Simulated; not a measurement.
**CuSi₈C₈: single-point calculation (part 1 of 2)**

- system: CuSi₈C₈ (slab, 17 atoms in the cell)
- method: DFT PBE+D3(BJ), scalar-relativistic, plane waves, PAW, PAW set soft_1, spin-polarised

The structure derives from an entry of the Crystallography Open Database. Figures and captions count atoms from 1; the log counts them from 0 in places.

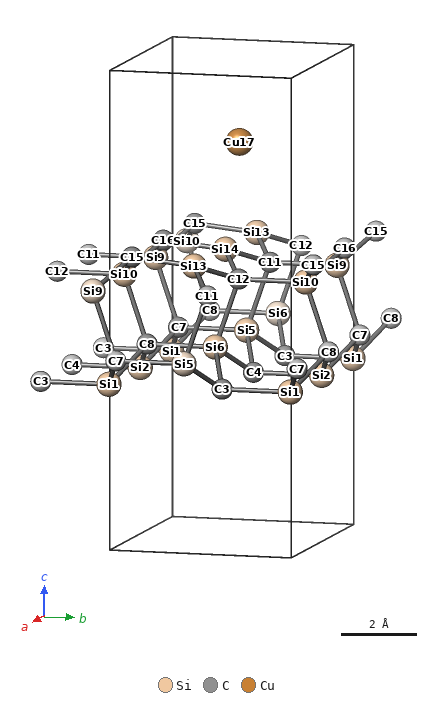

*The input geometry (ball-and-stick view of the cell of the calculation, with the vacuum cut short, seen slightly off an axis; neighbours outside the cell are drawn fainter; atoms are numbered from 1 in the order of the input). An atom can appear more than once, as a periodic image.*

**Input file**
```yaml
crystal:
  lattice:
    - [6.1399130002, 0.0, 0.0]
    - [0.0, 5.038179463, 0.0]
    - [0.0, 0.0, 20.5689664841]
  atoms:
    - { symbol: Si, position: [0.0, 0.99540062, 0.1944677193] }
    - { symbol: Si, position: [0.5, 0.99540062, 0.1944677193] }
    - { symbol: C, position: [0.0, 0.61959938, 0.1944677193] }
    - { symbol: C, position: [0.5, 0.61959938, 0.1944677193] }
    - { symbol: Si, position: [0.25, 0.49540062, 0.2375530199] }
    - { symbol: Si, position: [0.75, 0.49540062, 0.2375530199] }
    - { symbol: C, position: [0.25, 0.11959938, 0.2375530199] }
    - { symbol: C, position: [0.75, 0.11959938, 0.2375530199] }
    - { symbol: Si, position: [0.25, 0.993864122, 0.3280224332] }
    - { symbol: Si, position: [0.75, 0.993864122, 0.3280224332] }
    - { symbol: C, position: [0.25, 0.6246697045, 0.3281616961] }
    - { symbol: C, position: [0.75, 0.6246697045, 0.3281616961] }
    - { symbol: Si, position: [0.0, 0.4648708404, 0.3547612937] }
    - { symbol: Si, position: [0.5, 0.4648708404, 0.3547612937] }
    - { symbol: C, position: [0.0, 0.1223800478, 0.3631182194] }
    - { symbol: C, position: [0.5, 0.1223800478, 0.3631182194] }
    - { symbol: Cu, position: [0.25, 0.4557133811, 0.4846605439], spin: 1.0 }
basis:
  ecutwfc: 420
kpoints:
  mp_grid: { grid: [5, 5, 1] }
hamiltonian:
  xc: pbe
  pseudopotentials: { kind: paw, paw: { folder: soft_1 } }
  dispersion: d3bj
scf:
  occupations: { method: gaussian, width: 0.05 }
output:
  forces: true
  eigenvalues: true
  populations: true
  write_density: true
  write_potential: true
  elf: true
  volumetric_format: npy
magnetization:
  spin_polarized: true
efield:
  axis: 3
  dipole_correction: true
  ramp_width: 0.04
```

Run on 4 threads of Arm Neoverse V1, 24 GiB of memory available, shared host.

Launch command:
```bash
dft run input.yaml --threads 4 --pin off --max-ram 12288MiB --backend cpu --events-out ev --progress --plain --runs-dir out
```

**Output**
```
Engine: dft, aarch64-unknown-linux-gnu
Pseudopotentials: kind: paw
Pseudopotential: Si, paw, valence charge 4, recommended cutoff 420 eV (normal), [file]
Pseudopotential: C, paw, valence charge 4, recommended cutoff 420 eV (normal), [file]
Pseudopotential: Cu, paw, valence charge 19, recommended cutoff 420 eV (normal), [file]
Functional definition: PBE
  parameter kappa = 0.804
  parameter beta = 0.06672455060314922
  exchange = pbe_x(kappa = kappa, mu = beta*pi^2/3)
  correlation = pbe_c(beta = beta)
Crystal: 17 atoms, lattice volume = 636.280 Å³
Basis set: ecut = 420 eV, 12469 PW (Γ), exchange–correlation on 90×72×288 points (8 copies of the dense FFT grid, shifted against one another)
Bands: 59, of which v1, the nominal top of the filled ones, is band 42 counted from 1 (41 counted from 0)
Symmetry: 2 space group operations
k-points: 9 of 25 (time reversal used)
Non-local potential: Si, projectors of the file, l = 0: 2, l = 1: 2, l = 2: 1
Non-local potential: C, projectors of the file, l = 0: 2, l = 1: 2, l = 2: 1
Non-local potential: Cu, projectors of the file, l = 0: 3, l = 1: 2, l = 2: 3, l = 3: 1
PAW form: soft (Blöchl's): semilocal exchange-correlation on the pseudo side does not see the compensation charge
PAW one-centre angular grid: Si, 110 points (default); XC on 64 Gauss nodes
PAW one-centre angular grid: C, 110 points (default); XC on 64 Gauss nodes
PAW one-centre angular grid: Cu, 590 points (default); XC on 64 Gauss nodes
Initial density: superposition of atomic densities (neutral atoms: chi_scale 0, normalization atom)
Starting moments: Σ|m| = 1 μB on 1 of 17 sites
Initial wavefunctions: pseudopotential atomic-orbital guess
Functional: x = pbe(κ = 0.804, μ = 0.2195149727645171), c = pbe(β = 0.06672455060314922)
SCF iter   1: F=—  HF=-13740.067690 eV  |F-HF|=—  |Δ(HF+E_count)|=         —  Δρ=1.76e-1 (↑8.72e-2 ↓1.76e-1)  dr2=6.82e2  dr2_m=1.32e1  M=3.138 μB ∫|m|=3.801 μB  β_m=1.00  ethr=3.10e-3  p=-0.000 e·Å  D=-1.67e-7 V/Å  ΔV_dip=0.00 eV  dr2_dipole=1.21e2  V_vac-E_F(+/−)=5.54/5.54 eV  ⟨swp⟩=10.6  Hψ=6826  notcnv=0  defer=31
efield: sawtooth ramp at fractional position 0.8196 (placed from the atoms, in the widest stretch of the axis that holds none; the zero of the levels goes with the place), width 0.0400; the density the first Hamiltonian is built on has a dipole p = -0.000 e·Å; the dipole correction subtracts the counter field D = -1.67e-7 V/Å, which shifts the + side's vacuum level by +0.00 eV against the − side's; the planar-averaged density in the ramp window peaks in size at 4.3e-6 e/Å³
preconditioner: auto → LDOS  [metal: Δε(μ)=0.012 eV  Ē_g=10.842 eV  σ=0.050 eV  W_gap=0.13  n_scr=80 (ndim 8)  ℏωp=12.7 eV  f_vac=0.581  D(μ)=18.46/eV (n_scr^D=124)]
spin=Collinear: LDOS preconditioning applied to the charge; magnetization (m = ρ↑ − ρ↓) channel mixes plain (no charge-response kernel on spin).
SCF iter   2: F=—  HF=-13715.672957 eV  |F-HF|=—  |Δ(HF+E_count)|=    2.44e1  Δρ=7.50e-2 (↑7.02e-2 ↓7.50e-2)  dr2=1.94e2  dr2_m=5.40e-1  M=3.334 μB ∫|m|=4.057 μB  β_m=1.00  ethr=3.10e-3  p=0.169 e·Å  D=4.80e-2 V/Å  ΔV_dip=-0.99 eV  dr2_dipole=2.82e1  V_vac-E_F(+/−)=4.54/5.53 eV  ⟨swp⟩=4.6  Hψ=2521  notcnv=0  defer=198  κ⁻¹=1.0e0(r=1)
SCF iter   3: F=—  HF=-13707.728837 eV  |F-HF|=—  |Δ(HF+E_count)|=    7.94e0  Δρ=6.17e-2 (↑6.06e-2 ↓6.17e-2)  dr2=4.03e0  dr2_m=2.08e1  M=1.000 μB ∫|m|=1.161 μB  β_m=0.30  ethr=3.10e-3  p=0.293 e·Å  D=8.32e-2 V/Å  ΔV_dip=-1.71 eV  dr2_dipole=4.13e-1  V_vac-E_F(+/−)=4.16/5.87 eV  ⟨swp⟩=5.8  Hψ=2656  notcnv=0  defer=197  κ⁻¹=6.9e-3(r=2)
SCF iter   4: F=—  HF=-13710.205560 eV  |F-HF|=—  |Δ(HF+E_count)|=    2.48e0  Δρ=5.11e-2 (↑4.28e-2 ↓5.11e-2)  dr2=8.80e-1  dr2_m=1.26e1  M=0.998 μB ∫|m|=1.093 μB  β_m=0.30  ethr=3.10e-3  p=0.176 e·Å  D=5.01e-2 V/Å  ΔV_dip=-1.03 eV  dr2_dipole=1.26e-1  V_vac-E_F(+/−)=4.45/5.49 eV  ⟨swp⟩=3.6  Hψ=2122  notcnv=0  defer=221  κ⁻¹=2.4e-3(r=3)
SCF iter   5: F=—  HF=-13711.859576 eV  |F-HF|=—  |Δ(HF+E_count)|=    1.65e0  Δρ=3.64e-2 (↑3.10e-2 ↓3.64e-2)  dr2=3.26e-1  dr2_m=6.57e0  M=0.987 μB ∫|m|=1.076 μB  β_m=0.30  ethr=1.06e-3  p=0.128 e·Å  D=3.64e-2 V/Å  ΔV_dip=-0.75 eV  dr2_dipole=5.73e-2  V_vac-E_F(+/−)=4.50/5.25 eV  ⟨swp⟩=2.8  Hψ=1657  notcnv=0  defer=221  κ⁻¹=1.9e-4(r=4)
SCF iter   6: F=—  HF=-13712.571102 eV  |F-HF|=—  |Δ(HF+E_count)|=   7.12e-1  Δρ=2.68e-2 (↑2.20e-2 ↓2.68e-2)  dr2=2.21e-1  dr2_m=3.45e0  M=0.985 μB ∫|m|=1.060 μB  β_m=0.30  ethr=3.93e-4  p=0.104 e·Å  D=2.95e-2 V/Å  ΔV_dip=-0.61 eV  dr2_dipole=3.08e-2  V_vac-E_F(+/−)=4.55/5.16 eV  ⟨swp⟩=2.7  Hψ=1539  notcnv=0  defer=221  κ⁻¹=3.7e-5(r=5)
SCF iter   7: F=—  HF=-13712.835264 eV  |F-HF|=—  |Δ(HF+E_count)|=   2.64e-1  Δρ=1.89e-2 (↑1.61e-2 ↓1.89e-2)  dr2=8.10e-2  dr2_m=1.78e0  M=0.985 μB ∫|m|=1.051 μB  β_m=0.87  ethr=2.66e-4  p=0.083 e·Å  D=2.37e-2 V/Å  ΔV_dip=-0.49 eV  dr2_dipole=7.71e-3  V_vac-E_F(+/−)=4.57/5.06 eV  ⟨swp⟩=3.0  Hψ=1056  notcnv=0  defer=221
Mixer restart at iter 7: flushing history
spin-set hold released at iteration 7 (site moments contracting): the magnetisation degrees of freedom join the quasi-Newton model from the next iteration; the mixer history was flushed
SCF iter   8: F=—  HF=-13712.927148 eV  |F-HF|=—  |Δ(HF+E_count)|=   9.19e-2  Δρ=3.41e-3 (↑2.68e-3 ↓3.41e-3)  dr2=3.47e-2  dr2_m=5.18e-2  M=0.963 μB ∫|m|=1.020 μB  β_m=0.34  ethr=9.76e-5  p=0.083 e·Å  D=2.37e-2 V/Å  ΔV_dip=-0.49 eV  dr2_dipole=7.33e-3  V_vac-E_F(+/−)=4.54/5.03 eV  ⟨swp⟩=2.7  Hψ=2093  notcnv=0  defer=218
density mixer auto → msr1: a metal under ldos (density of states about μ 0.70 of a free-electron gas's, 80 screened modes)
SCF iter   9: F=—  HF=-13712.955488 eV  |F-HF|=—  |Δ(HF+E_count)|=   2.83e-2  Δρ=7.52e-4 (↑7.52e-4 ↓5.99e-4)  dr2=2.64e-2  dr2_m=3.61e-4  M=0.960 μB ∫|m|=1.016 μB  β_m=0.67  ethr=4.18e-5  p=0.082 e·Å  D=2.34e-2 V/Å  ΔV_dip=-0.48 eV  dr2_dipole=5.44e-3  V_vac-E_F(+/−)=4.52/5.00 eV  ⟨swp⟩=2.1  Hψ=1081  notcnv=0  defer=218
SCF iter  10: F=—  HF=-13713.065249 eV  |F-HF|=—  |Δ(HF+E_count)|=   1.10e-1  Δρ=2.39e-3 (↑1.98e-3 ↓2.39e-3)  dr2=6.84e-2  dr2_m=7.46e-4  M=0.979 μB ∫|m|=1.045 μB  β_m=0.46  ethr=3.18e-5  p=0.083 e·Å  D=2.36e-2 V/Å  ΔV_dip=-0.49 eV  dr2_dipole=6.90e-9  V_vac-E_F(+/−)=4.47/4.96 eV  ⟨swp⟩=2.7  Hψ=1747  notcnv=0  defer=218
SCF iter  11: F=—  HF=-13713.053248 eV  |F-HF|=—  |Δ(HF+E_count)|=   1.20e-2  Δρ=2.88e-4 (↑2.68e-4 ↓2.88e-4)  dr2=1.72e-3  dr2_m=1.64e-4  M=0.977 μB ∫|m|=1.043 μB  β_m=0.52  ethr=3.18e-5  p=0.079 e·Å  D=2.26e-2 V/Å  ΔV_dip=-0.46 eV  dr2_dipole=2.26e-4  V_vac-E_F(+/−)=4.49/4.95 eV  ⟨swp⟩=2.2  Hψ=2070  notcnv=0  defer=218
SCF iter  12: F=—  HF=-13713.053608 eV  |F-HF|=—  |Δ(HF+E_count)|=   3.60e-4  Δρ=1.33e-4 (↑1.06e-4 ↓1.33e-4)  dr2=1.99e-4  dr2_m=6.06e-5  M=0.981 μB ∫|m|=1.047 μB  β_m=0.75  ethr=2.07e-6  p=0.080 e·Å  D=2.29e-2 V/Å  ΔV_dip=-0.47 eV  dr2_dipole=2.15e-5  V_vac-E_F(+/−)=4.48/4.95 eV  ⟨swp⟩=2.0  Hψ=995  notcnv=0  defer=218
SCF iter  13: F=—  HF=-13713.053851 eV  |F-HF|=—  |Δ(HF+E_count)|=   2.44e-4  Δρ=3.56e-5 (↑2.57e-5 ↓3.56e-5)  dr2=1.21e-5  dr2_m=5.05e-6  M=0.984 μB ∫|m|=1.049 μB  β_m=0.88  ethr=2.39e-7  p=0.082 e·Å  D=2.33e-2 V/Å  ΔV_dip=-0.48 eV  dr2_dipole=4.59e-6  V_vac-E_F(+/−)=4.47/4.94 eV  ⟨swp⟩=2.6  Hψ=1590  notcnv=0  defer=218
SCF iter  14: F=—  HF=-13713.053955 eV  |F-HF|=—  |Δ(HF+E_count)|=   1.03e-4  Δρ=3.31e-5 (↑3.31e-5 ↓2.62e-5)  dr2=1.71e-5  dr2_m=1.56e-6  M=0.984 μB ∫|m|=1.048 μB  β_m=0.88  ethr=1.45e-8  p=0.083 e·Å  D=2.35e-2 V/Å  ΔV_dip=-0.48 eV  dr2_dipole=2.78e-6  V_vac-E_F(+/−)=4.46/4.95 eV  ⟨swp⟩=2.3  Hψ=1706  notcnv=0  defer=218
SCF iter  15: F=—  HF=-13713.053958 eV  |F-HF|=—  |Δ(HF+E_count)|=   3.01e-6  Δρ=1.33e-5 (↑1.33e-5 ↓9.44e-6)  dr2=2.03e-6  dr2_m=4.01e-7  M=0.984 μB ∫|m|=1.047 μB  β_m=0.79  ethr=1.45e-8  p=0.083 e·Å  D=2.36e-2 V/Å  ΔV_dip=-0.48 eV  dr2_dipole=4.82e-8  V_vac-E_F(+/−)=4.46/4.95 eV  ⟨swp⟩=2.0  Hψ=1408  notcnv=0  defer=218
SCF iter  16: F=—  HF=-13713.053959 eV  |F-HF|=—  |Δ(HF+E_count)|=   6.23e-7  Δρ=6.33e-6 (↑5.64e-6 ↓6.33e-6)  dr2=2.18e-7  dr2_m=1.82e-7  M=0.985 μB ∫|m|=1.047 μB  β_m=0.89  ethr=2.44e-9  p=0.083 e·Å  D=2.36e-2 V/Å  ΔV_dip=-0.49 eV  dr2_dipole=7.65e-10  V_vac-E_F(+/−)=4.46/4.95 eV  ⟨swp⟩=2.1  Hψ=1586  notcnv=0  defer=218
SCF iter  17: F=—  HF=-13713.053959 eV  |F-HF|=—  |Δ(HF+E_count)|=   7.86e-7  Δρ=4.25e-6 (↑4.25e-6 ↓3.77e-6)  dr2=2.32e-7  dr2_m=5.86e-8  M=0.985 μB ∫|m|=1.046 μB  β_m=0.85  ethr=1.20e-10  p=0.083 e·Å  D=2.36e-2 V/Å  ΔV_dip=-0.49 eV  dr2_dipole=2.17e-10  V_vac-E_F(+/−)=4.46/4.95 eV  ⟨swp⟩=32.6  Hψ=13528  notcnv=0
SCF iter  18: F=—  HF=-13713.053960 eV  |F-HF|=—  |Δ(HF+E_count)|=   2.51e-7  Δρ=1.96e-6 (↑1.96e-6 ↓1.73e-6)  dr2=5.09e-8  dr2_m=1.33e-8  M=0.985 μB ∫|m|=1.046 μB  β_m=0.79  ethr=1.20e-10  p=0.083 e·Å  D=2.36e-2 V/Å  ΔV_dip=-0.49 eV  dr2_dipole=3.11e-9  V_vac-E_F(+/−)=4.46/4.95 eV  ⟨swp⟩=12.2  Hψ=8313  notcnv=0
SCF iter  19: F=—  HF=-13713.053960 eV  |F-HF|=—  |Δ(HF+E_count)|=   6.56e-8  Δρ=9.71e-7 (↑7.36e-7 ↓9.71e-7)  dr2=1.21e-8  dr2_m=2.34e-9  M=0.985 μB ∫|m|=1.046 μB  β_m=0.75  ethr=6.13e-11  p=0.083 e·Å  D=2.36e-2 V/Å  ΔV_dip=-0.49 eV  dr2_dipole=2.83e-10  V_vac-E_F(+/−)=4.46/4.95 eV  ⟨swp⟩=13.9  Hψ=7758  notcnv=0
SCF iter  20: F=—  HF=-13713.053960 eV  |F-HF|=—  |Δ(HF+E_count)|=   9.50e-9  Δρ=5.21e-7 (↑5.21e-7 ↓3.83e-7)  dr2=1.62e-9  dr2_m=6.49e-10  M=0.985 μB ∫|m|=1.046 μB  β_m=0.76  ethr=1.45e-11  p=0.083 e·Å  D=2.36e-2 V/Å  ΔV_dip=-0.49 eV  dr2_dipole=7.17e-12  V_vac-E_F(+/−)=4.46/4.95 eV  ⟨swp⟩=11.0  Hψ=7026  notcnv=0
SCF iter  21: F=-13713.053960 eV  HF=-13713.053960 eV  |F-HF|=1.24e-10  |Δ(HF+E_count)|=   3.11e-9  Δρ=1.28e-7 (↑1.28e-7 ↓1.13e-7)  dr2=1.76e-10  dr2_m=6.19e-11  M=0.985 μB ∫|m|=1.046 μB  ethr=1.96e-12  p=0.083 e·Å  D=2.36e-2 V/Å  ΔV_dip=-0.49 eV  dr2_dipole=9.42e-14  V_vac-E_F(+/−)=4.46/4.95 eV  ⟨swp⟩=10.0  Hψ=6520  notcnv=0
SCF 1 converged in 21 iterations: F = -13713.053960 eV  dr2 = 1.76e-10
  greatest PAW one-centre occupation: 1.000 electrons in one spin orbital (limit 2), on the Cu atom at site 16 (counted from 0), in its partial waves of l = 0
```

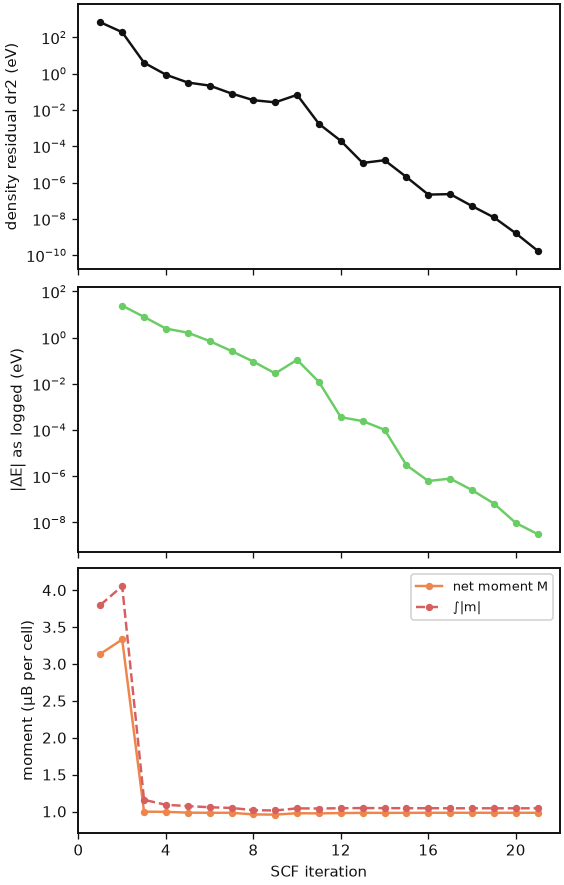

*Convergence of the self-consistent field: density residual dr2, size of the energy change and magnetic moment against the SCF iteration.*

The residual comes down, with one marked jump up, by a factor of about 2.5, at step 10. The net moment goes from 3.1 to 1.0 μB per cell.

```
WARN: The output density's exchange-correlation potential varies sharply where the density is thin. Do not read a vacuum level from v_tot or v_xc, or from such a field of the output density. On a cell that repeats whose density bears no net charge and no dipole along the vacuum's axis use v_es (v_loc + v_h of the components); under efield.dipole_correction with no amplitude use v_es + v_field, which holds any external_charges[].barrier, or the levels of the report's work_function block, which leave it out; under a non-zero efield.amplitude the vacuum is tilted and has no level; on a cell that repeats and bears such a dipole with no correction it is tilted too, and efield.dipole_correction with no amplitude gives each side of its ramp a level where efield: is served; in a cell that repeats whose density bears a net charge (total_charge, or a fill off its count) it is curved and has none; of a slab under crystal.periodic whose density bears no net charge use v_es, which has a level on each side, short of where the two are joined; of another it falls or rises all the way out and has none; of a slab beside external_charges read slab_vacuum_level instead, which it has where they leave it neutral. The grid or the basis barely resolves most such structure, and the values can differ between equally converged runs; as a rule a tighter scf.convergence.dr2_threshold does not remove it. Where the density itself ripples (under the LDA too) a higher basis.ecutwfc lessens it. The files hold the spikes' plane waves up to the density's cutoff. Files: v_tot_of_output_density and the like, and their columns of v_z.tsv (output.write_potential); v_xc_of_output_density and the like, and their columns of v_comp_z.tsv (output.write_potential_components). Measured: with its Gaussian average of σ = 0.25 Å subtracted twice, the exchange-correlation potential is over 0.1 eV at 2668 of the grid points where the equally averaged density (valence and model cores) is under 1e-3 e/Å³, and 0.917 eV at the most among them, at an averaged density of 9.3e-4 e/Å³. The input density's (outcome.potential() and, of a run that writes arrays, v_tot and v_xc) is over 0.1 eV, so measured, at 2274 points of its own thin density, 0.917 eV at the most. See output.write_potential in the manual, Limitations
SCF converged after 21 iterations
Magnetization: 0.9845 μB (41.9923 up, 41.0077 down)
Absolute magnetization: 1.0772 μB (∫|ρ↑−ρ↓|, with the PAW one-centre terms)
Spin contamination: 0.0050 ħ² per cell (⟨S²⟩ above its minimum at these occupations)
Per-site moments (μB) at R_I (Å): [(0.0027835599156412396, 0.7753562034829279), (0.0027835599156412244, 0.7753562034829279), (0.020808294778967895, 0.7753562034829279), (0.020808294778967833, 0.7753562034829279), (0.001662009071639827, 0.7753562034829279), (0.00022275662811517037, 0.7753562034829279), (0.010366997164522114, 0.7753562034829279), (0.007735575251433411, 0.7753562034829279), (0.0007654114099698727, 0.7489474907699863), (0.0013189987276424559, 0.7489474907699863), (0.021177229795860366, 0.7497616013981414), (0.004298266242861672, 0.7497616013981414), (-0.0011007901460501736, 0.7153041840843902), (-0.0011007901460502977, 0.7153041840843902), (0.04994271264232626, 0.7153041840843902), (0.04994271264232625, 0.7153041840843902), (0.311733828846158, 1.2712297531611674)]
Free energy (F): -13713.053960 eV
Harris-Foulkes:  -13713.053960 eV  (|F-HF|=1.24e-10)
Internal energy: -13713.052963 eV  (E = F + TS)
```
